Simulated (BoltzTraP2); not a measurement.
# SnS: S against the chemical potential

SnS in the orthorhombic space group Pnma; a = 11.200 Å, b = 3.987 Å and c = 4.334 Å. Bands from the unnamed code with r²SCAN, interpolated and summed by BoltzTraP2 with a constant relaxation time.

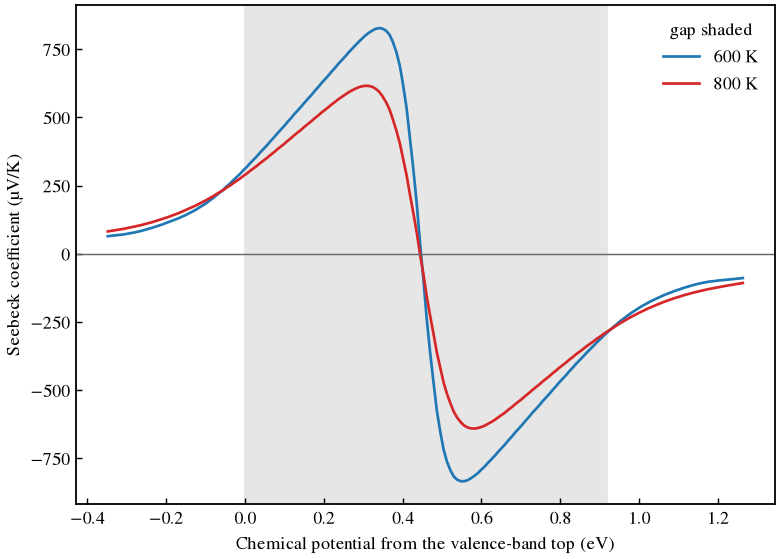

At 600 K S reaches 827 µV/K on the hole side of the gap and −834 µV/K on the electron side. It passes through zero at 0.45 eV, where the parts of holes and electrons cancel, close to the middle of the gap. The rule of Goldsmid and Sharp, E_g ≈ 2e|S|T at the largest |S|, gives 1.00 eV; the gap of these bands is 0.92 eV. r²SCAN tends to make gaps too small, and the peaks with them. The bands have no spin–orbit coupling, which in a crystal with Sn shifts and splits the band edges somewhat.

Unless a measurement is named, the values are calculated.

Measured cost of this study's runs, whether or not they are used above (r2SCAN, SnS, 8 atoms), all on 4 threads of Arm Neoverse V2, shared host:

| program | run | k-mesh | cutoff | dense mesh | wall time |
| --- | --- | --- | --- | --- | --- |
| unnamed code | SCF | 4×8×6 | 500 eV | – | 19 s |
| unnamed code | SCF, dense-mesh levels and bands, from a saved state | 4×8×6 | 500 eV | 4×12×10 | 42 s |
| BoltzTraP2 | BoltzTraP2 interpolation and integration | – | – | 4×12×10 | 3.8 s |
